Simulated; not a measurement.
# How fast a defect catches a hole: Sr_Al in SrAl₂S₄

Sr on an Al site (Sr_Al) in SrAl₂S₄ (Cccm), in a supercell of 56 atoms. It takes up a hole and goes from charge −1 to 0, without light: the energy goes into the lattice (PBEsol curves).

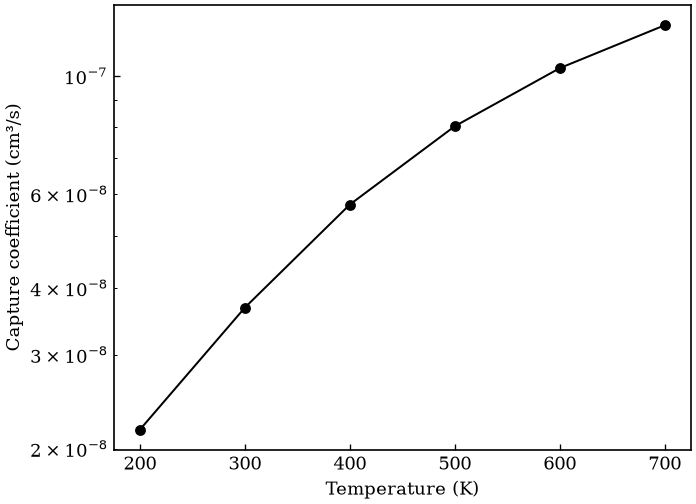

At 300 K the coefficient is 3.7 × 10⁻⁸ cm³/s. With 1 × 10¹⁶ such defects per cm³ a free hole would last about 2.7 × 10⁻⁹ s if nothing else caught it; capture with light isn't counted. From 200 to 700 K it changes by a factor of 5.7, upwards, as is usual for capture by vibrations. The rate allows for one effective coordinate of the defect and for a long-range polar vibration of the host, which can carry much of it. In PBEsol each capture sets 0.73 eV free, which goes into vibrations; as the gap is too small there, the true figure may well be larger. Such rates depend exponentially on the curves, so errors of a power of ten or more are common, and a semilocal functional misplaces the level. Whether SrAl₂S₄ takes this structure at room conditions isn't tested here.

Unless a measurement is named, the values are calculated.

Measured cost of this study's runs, whether or not they are used above, all on 4 threads of Arm Neoverse V1, shared host:

| run | level | formula | atoms | charge | k-mesh | cutoff | runs | wall time |
| --- | --- | --- | --- | --- | --- | --- | --- | --- |
| SCF | PBEsol | SrAl2S4 | 14 to 56 | 0 | 1×1×1 to 6×6×3 | 420 eV | 3 | 4.8 to 5.6 s each |
| relaxation of atoms | PBEsol | SrAl2S4; Sr9Al15S32 | 28 to 56 | -1 to 0 | 1×1×1 to 1×1×2 | 420 eV | 4 | 7.1 to 54 s each |
| relaxation of atoms | PBEsol, spin-polarised | Sr9Al15S32 | 56 | 0 | 1×1×1 | 420 eV | 1 | 2.8 min |
| SCF, from a saved state | PBEsol | Sr9Al15S32 | 56 | -1 | 1×1×1 | 420 eV | 9 | 4.7 to 11 s each |
| SCF, from a saved state | PBEsol, spin-polarised | Sr9Al15S32 | 56 | 0 | 1×1×1 | 420 eV to 820 eV | 13 | 9 to 83 s each |
| SCF and fields at the nuclei, from a saved state | PBEsol, spin-polarised | Sr9Al15S32 | 56 | 0 | 1×1×1 | 420 eV | 1 | 18 s |
| SCF and bands | PBEsol | SrAl2S4 | 14 | 0 | 6×6×3 | 420 eV | 2 | 38 to 49 s each |
| SCF | PBEsol, spin-polarised | Sr9Al15S32 | 56 | 0 | 1×1×1 | 820 eV | 1 | 92 s |
| SCF and states at listed k-points, from a saved state | PBEsol | SrAl2S4 | 14 | 0 | 6×6×3 | 420 eV | 1 | 6.2 s |
| DFPT phonons | PBEsol | SrAl2S4 | 14 | 0 | 5×5×3 | 420 eV | 1 | 6.9 min |
| capture-carriers (post-processing) | PBEsol | Sr9Al15S32 | 56 | 0 | – | – | 1 | 1.9 s |

Each time is that of one step. Some steps read the files of earlier runs, which need not all be listed here.
